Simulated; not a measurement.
# The substitutional impurity P_O in SnO2 (P4_2/mnm) at charge 0, part 2 of 2

Aim: the structure, spin and electronic states of P_O in SnO2 (P4_2/mnm) with charge 0. The model is a cell of 72 host atoms with 1 O taken out and 1 P put in.

Plane-wave PAW DFT, r2SCAN; relaxation and single points of a defect supercell.

So far: The structure; Relaxation, r2SCAN.

### Step 2. Relaxation, r2SCAN (continued)

Level of this step: plane-wave PAW DFT, r2SCAN; relaxation of all atoms of a defect supercell; PAW set soft_1.

Step by step:

```csv
step,energy less that of the first step (eV),largest force component (eV/Å)
1,0.0000,9.6538
2,-4.0431,2.4662
3,-5.4362,0.3597
4,-5.5074,0.1904
5,-5.5140,0.0147
6,-5.5140,0.0146
7,-5.5141,0.0056
8,-5.5141,0.0039
9,-5.5142,0.0073
10,-5.5144,0.0351
11,-5.5093,0.2998
12,-5.5158,0.0808
13,-5.5166,0.1122
14,-5.5163,0.2041
15,-5.5196,0.0709
16,-5.5212,0.0057
17,-5.5212,0.0066
```

Relaxation steps 11, 14 were tried and not accepted.

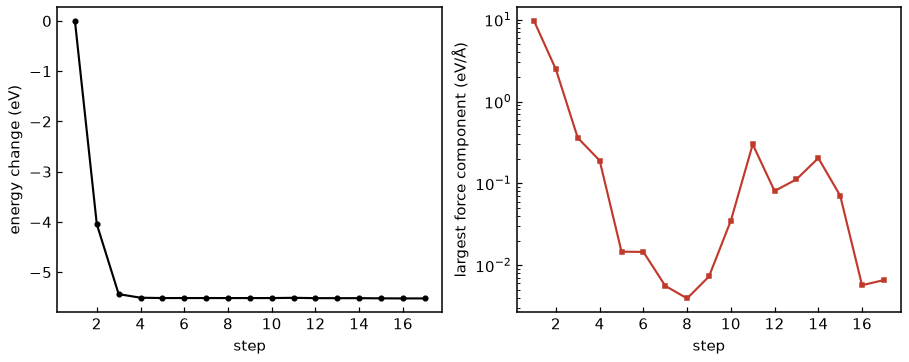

Energy and largest force along the relaxation.

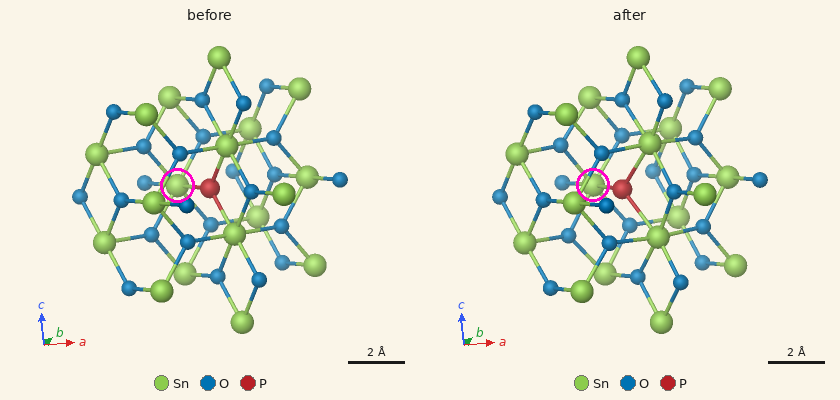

Before and after: the atoms that start within 5 Å of the centre. Sn25, which moves most, is ringed if it is among them.

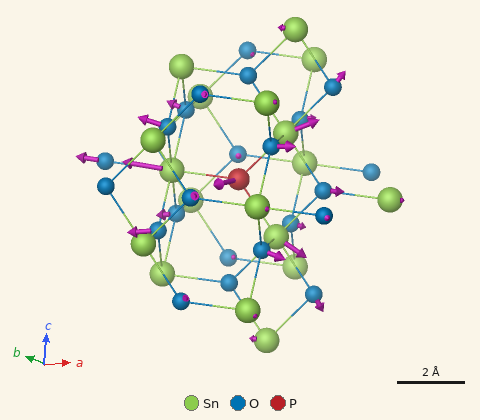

Displacements in the relaxation from the typed sites near the centre, exaggerated, the mean shift taken out; the longest in the cell stands for 0.34 Å.

The atoms that moved most (Å, from the sites as typed, ahead of the random displacement, the mean shift of all atoms taken out):

```csv
atom,dx,dy,dz,length
Sn25,-0.203,0.269,0.000,0.337
P28,-0.264,-0.117,0.000,0.289
Sn62,0.139,-0.121,-0.100,0.210
Sn68,0.139,-0.120,0.100,0.209
O35,-0.140,0.128,0.037,0.193
O29,-0.139,0.128,-0.037,0.192
O27,-0.118,0.150,0.000,0.191
O18,0.083,-0.135,0.028,0.161
```

The largest force component ends at 0.0066 eV/Å, within the tolerance of 0.02 eV/Å. The energy fell by 5.52 eV, counted from the randomly displaced start.

Neighbours of P28 at the end:

```csv
atom,distance (Å)
Sn25,2.310
Sn68,2.347
Sn62,2.347
O45,2.837
O29,2.892
O35,2.893
O18,2.903
O12,2.904
```

### Step 3. Levels and charges at this geometry

Defect states can disperse in a cell of this size, so the energy is taken again at a 2×2×2 shifted mesh, on the relaxed structure. This run also reports how far each state near the gap is spread, and the spin density at the nuclei.

The sampling is now a 2×2×2 shifted mesh.

q0_M1.point/input.yaml reads:

```yaml
crystal:
  checkpoint: "../q0_M1.relax.run"
  host: checkpoint
basis:
  ecutwfc: 500
  xc_grid: 2
hamiltonian:
  xc: r2scan
  pseudopotentials: { kind: paw, paw: { folder: soft_1 } }
kpoints:
  mp_grid: { grid: [2, 2, 2], shift: [0.5, 0.5, 0.5] }
magnetization:
  spin_polarized: true
  initial_magnetization: 1
  spin_locking: { lock_magnetization: hard }
scf:
  occupations: { method: fermi_dirac, width: 0.01 }
  max_iter: 60
output:
  forces: true
  eigenvalues: true
  charged_corrections:
    epsilon: [4.6, 4.6, 4.91]
    static_epsilon: [13.48, 13.48, 10.42]
    defect_position: [0.402971, 0.597029, 0.5]
  eigenstates: { localisation: true }
  populations: true
  efg: {}
checkpoint:
  read: "../q0_M1.relax.run"
  write: "../q0_M1.point.run"
  compress: false
  write_wavefunctions: false
  write_every: 100000
```

Run with:

```
dft run input.yaml --threads 4 --pin off --max-ram 15073MiB --backend cpu --events-out ev --progress --plain --runs-dir out
```

Numbers of over 12 decimals in the logs are rounded to 6 here.

Log:

```text
[...]
crystal.checkpoint: the structure is that of <dir>, a `relax` run, at its step 17: its result, under r2scan at a charge of 0 e; 72 atoms read, 0 with a starting moment; crystal.structure_sha256 for this input is
Sn: output.efg is read without spin–orbit coupling, which moves field gradients at and beside such atoms by some per cent and up to a factor of two; PAW files take it under magnetization.noncollinear and magnetization.spin_orbit
[...]
Crystal: 72 atoms, lattice volume = 869.415 Å³
Basis set: ecut = 500 eV, 22119 PW (Γ), exchange–correlation on 144×144×144 points (8 copies of the dense FFT grid, shifted against one another)
Bands: 384, of which v1, the nominal top of the filled ones, is band 312 counted from 1 (311 counted from 0)
Symmetry: 1 space group operations
[...]
k-points: 4 of 8 (time reversal used)
[...]
Stability of the state it starts from, as read at its close in the collinear treatment: not read, because the mixer in use, unlike msr1, does not test its closes by its own steps (another_mixer); its run was given moments
Starting moments: Σ|m| = 1 μB on 72 of 72 sites; this step starts from the density that it was given
[...]
SCF iter   8: F=-172416.965790 eV  HF=-172416.965790 eV  |F-HF|=1.25e-9  |Δ(HF+E_count)|=   1.54e-8  Δρ=4.18e-7 (↑4.18e-7 ↓4.14e-7)  dr2=4.02e-9  dr2_τ=4.52e-11  dr2_m=3.51e-11  M=1.000 μB ∫|m|=1.158 μB  ethr=4.21e-12  ⟨swp⟩=4.0  Hψ=7336  notcnv=0
SCF 1 converged in 8 iterations: F = -172416.965790 eV  dr2 = 4.02e-9
[...]
this state was not tested for a lower state beside it, because the mixer in use, unlike msr1, does not test its closes by its own steps (another_mixer; see scf.mixing.algorithm and scf.lower_state_search)
SCF converged after 8 iterations
Magnetization: 1.0000 μB (312.0000 up, 311.0000 down)
Absolute magnetization: 1.1642 μB (∫|ρ↑−ρ↓|, with the PAW one-centre terms)
[...]
Per-site moments (μB) at R_I (Å): [(0.000441961, 0.840197), (-2.51500595589165e-5, 0.839017), (-0.000215835, 0.851590), [... 69 left out ...]
Free energy (F): -172416.965790 eV
[...]
Internal energy: -172416.965790 eV  (E = F + TS)
E sigma→0 (E₀):  -172416.965790 eV
Fermi energy:    10.714359 (↑ 10.960612, ↓ 10.614845) eV
[...]
--- Forces (eV/Å), atoms counted from 1 ---
  atom   1  Sn    -0.00354803     0.00154310    -0.00315431
  atom   2  Sn    -0.00106511     0.00015254     0.00013257
  [... 9 atoms left out ...]
  atom  12  O     -0.00330245    -0.00663451     0.00642207
  [... 12 atoms left out ...]
  atom  25  Sn     0.00214372     0.00677704    -0.00006739
  [... 2 atoms left out ...]
  atom  28  P     -0.00604333    -0.00825819    -0.00060524
  [... 1 atom left out ...]
  atom  30  O     -0.00356344    -0.00533376     0.00413739
  [... 5 atoms left out ...]
  atom  36  O     -0.00313999    -0.00275669    -0.00014215
  [... 8 atoms left out ...]
  atom  45  O     -0.00081016     0.00221248     0.00130747
  [... 16 atoms left out ...]
  atom  62  Sn     0.00350989     0.00507899    -0.00952988
  [... 2 atoms left out ...]
  atom  65  O      0.00179851     0.00230706    -0.00094734
  [... 2 atoms left out ...]
  atom  68  Sn    -0.00058096    -0.00370697     0.00906037
  [... 2 atoms left out ...]
  atom  71  O      0.00130136     0.00285724    -0.00510009
  [... 1 atom left out ...]
  max |Σ_I F_I| component: 1.66e-3 eV/Å
--- PAW observables at the nuclei: V_zz in 10²¹ V/m², potentials from the cell's mean, atoms counted from 1 ---
  [... 22 lines on atoms farther from the defect left out ...]
  atom  12  O  V_zz =    -9.896236   η = 0.1505   by run symmetry: allowed
            electrostatic potential = -627.353330 V   contact ρ = 2155.941193 e/Å³   contact ρ_s (e/Å³): all electrons +0.125719, valence +0.167197
  [... 24 lines on atoms farther from the defect left out ...]
  atom  25  Sn V_zz =   -22.265079   η = 0.4478   by run symmetry: allowed
[...]
atom  28  P  V_zz =   +10.970570   η = 0.0434   by run symmetry: allowed
[...]
atom  30  O  V_zz =    -9.998661   η = 0.1402   by run symmetry: allowed
[...]
atom  36  O  V_zz =    -9.997640   η = 0.1399   by run symmetry: allowed
[...]
atom  45  O  V_zz =    -9.796986   η = 0.0606   by run symmetry: allowed
[...]
atom  62  Sn V_zz =   -19.475424   η = 0.1688   by run symmetry: allowed
[...]
atom  65  O  V_zz =   -10.073914   η = 0.0874   by run symmetry: allowed
[...]
atom  68  Sn V_zz =   -19.504276   η = 0.1679   by run symmetry: allowed
[...]
atom  71  O  V_zz =   -10.072562   η = 0.0861   by run symmetry: allowed
[...]
--- Band table (eV; the first three rows and the last of 8) ---
[...]
[... further k-points left out ...]
--- Löwdin populations: 72 sites ---
  site symbol       q [e]    m [muB]
     0     Sn     12.1450     0.0006
     1     Sn     12.1312    -0.0001
  [... 9 atoms left out ...]
    11      O      6.8691     0.0223
  [... 12 atoms left out ...]
    24     Sn     12.3053    -0.0084
  [... 2 atoms left out ...]
    27      P      5.1723     0.8645
  [... 1 atom left out ...]
    29      O      6.8655     0.0172
  [... 5 atoms left out ...]
    35      O      6.8656     0.0171
  [... 8 atoms left out ...]
    44      O      6.8657     0.0037
  [... 16 atoms left out ...]
    61     Sn     12.3233    -0.0096
  [... 2 atoms left out ...]
    64      O      6.8678     0.0160
  [... 2 atoms left out ...]
    67     Sn     12.3235    -0.0096
  [... 2 atoms left out ...]
    70      O      6.8678     0.0159
  [... 1 atom left out ...]
  spilling = 0.005139 (of n_electrons = 623.000000)
```

Run time: 4.2 min. Hardware: 4 threads of Intel Xeon Platinum 8559C (Emerald Rapids), shared host; peak memory 8.1 GiB.

Under r2SCAN at a 2×2×2 shifted mesh the largest force component on this structure is 0.01 eV/Å.

From eigenstates.tsv, first k-point; energies on the run's zero. The participation number counts the atoms that a state is spread over, of 72; bands count from 0.

```csv
spin,band,energy (eV),occupation,participation,largest share on,share
down,305,8.561,1.00,31.0,O16,0.07
down,306,8.586,1.00,28.9,O58,0.08
down,307,8.612,1.00,36.1,O24,0.07
down,308,8.888,1.00,43.2,O21,0.04
down,309,9.484,1.00,9.5,P28,0.26
down,310,9.624,1.00,7.0,P28,0.34
down,311,11.592,0.00,3.9,P28,0.50
down,312,12.207,0.00,32.7,P28,0.14
down,313,13.618,0.00,55.6,Sn38,0.04
down,314,13.671,0.00,56.9,Sn8,0.04
down,315,13.821,0.00,68.1,Sn61,0.03
up,306,8.573,1.00,30.1,O58,0.08
up,307,8.600,1.00,35.1,O24,0.07
up,308,8.864,1.00,43.1,O21,0.03
up,309,9.360,1.00,9.8,P28,0.25
up,310,9.482,1.00,7.2,P28,0.34
up,311,9.820,1.00,3.2,P28,0.55
up,312,12.085,0.00,69.0,Sn7,0.02
up,313,13.593,0.00,65.2,Sn38,0.03
up,314,13.649,0.00,65.3,Sn8,0.03
up,315,13.798,0.00,69.3,Sn61,0.02
up,316,14.234,0.00,57.7,Sn25,0.04
```

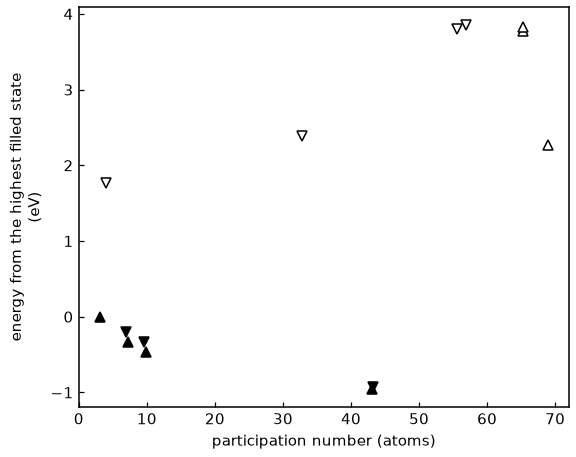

States next to the filling edge at the first k-point: energy against spread. Filled marks are occupied, open marks empty; triangles up and down are the spins.

Under r2SCAN at the first k-point of a 2×2×2 shifted mesh, the highest filled state is spin up, spread over 3 of 72 atoms, and the lowest empty one, 1.77 eV above it, is spin down, spread over 4 of 72 atoms.

Valence electrons by atom (Löwdin), nearest atoms first, with the excess over far atoms of the same element, which can also hold differences between inequivalent host sites (the log counts sites from 0):

```csv
atom,distance from the centre (Å),electrons,excess
P28,0.29,5.172,-
Sn62,2.26,12.323,0.187
Sn68,2.27,12.324,0.187
Sn25,2.39,12.305,0.169
O45,2.72,6.866,0.000
O65,2.97,6.868,0.002
O71,2.97,6.868,0.002
O30,3.02,6.866,-0.001
```

The largest moments in the atoms' spheres: P28 0.41, O9 0.03, O18 0.02, O12 0.02, O30 0.02, O36 0.02 μB.

Isotropic hyperfine couplings from the contact spin densities (Fermi contact term with core polarisation, no dipolar part), the largest:

```csv
atom,isotope,distance from the centre (Å),contact spin density (e/Å³),A (MHz)
P28,31P,0.29,1.94,521.4
Sn68,119Sn,2.27,-1.02,252.7
Sn62,119Sn,2.26,-1.02,252.5
Sn25,119Sn,2.39,-0.765,190.0
Sn7,119Sn,3.63,-0.160,39.7
Sn55,119Sn,4.83,0.146,-36.2
Sn67,119Sn,4.84,0.146,-36.2
Sn13,119Sn,4.85,0.0991,-24.6
Sn1,119Sn,4.84,0.0990,-24.6
Sn61,119Sn,3.62,-0.0712,17.7
```

From the caveats of place-levels on the r2SCAN run of this state at a 2×2×2 shifted mesh, each cut to its opening words:

- charge 0 (1 μB): its displacements don't fall off away from the defect: farther atoms stand 0.049 Å off the host's places
- charge 0 (1 μB): flagged: stability check not made

### Step 4. Outcome

* charge: 0
* total moment: 1.00 μB, locked in the input
* energy gained in the first finished relaxation of this state as set up: 5.52 eV, from the randomly displaced start
* largest displacement from the ideal sites: 0.34 Å
* neighbours of P28: Sn 2.31, Sn 2.35, Sn 2.35, O 2.84, O 2.89, O 2.89, O 2.90, O 2.90 Å
* move of P28 off its site: 0.29 Å
* highest filled state at the first k-point: spin up, spread over 3 of 72 atoms
* lowest empty state at the first k-point: 1.77 eV above it, spin down, spread over 4 of 72 atoms
* largest contact hyperfine coupling: 521 MHz (31P, P28)

In words: At charge 0 the cell relaxes by 5.52 eV from its start (a figure that depends in part on that start) in its first finished relaxation; after the last one (r2SCAN) atoms stand up to 0.34 Å from the ideal sites; at the first k-point the highest filled state is spread over 3 of 72 atoms and the lowest empty one lies 1.77 eV above it. place-levels (r2SCAN) holds charge 0 at 1 μB, and puts (+1/0) at 1.89 eV and (0/−1) at 2.06 eV above the valence top, with a gap of 1.80 eV. The energy fell by 5.521 eV from the randomly displaced start; against the sites as typed, Sn25 ends farthest off, by 0.34 Å, once the mean shift is taken out. Keep in mind: r2SCAN makes the gap too small and tends to spread out bound carriers; spin–orbit coupling, which can matter with heavy atoms, is left out.

[Logs are printed without paths, hosts, clocks, repeated set-up lines and the standing remarks that a program may print on its own settings, such as how far it seeks lower states.]

[Hosts, paths, dates, database ids (printed as entryN), source tags and the programs' standing remarks are cut or masked in the printed files.]

[A defect's name tells the site on which it was built; relaxed atoms can leave that site.]

[For some hosts the program warned that the k-mesh of the response run may be too coarse for force constants and the static dielectric constant; such warnings are not shown here.]
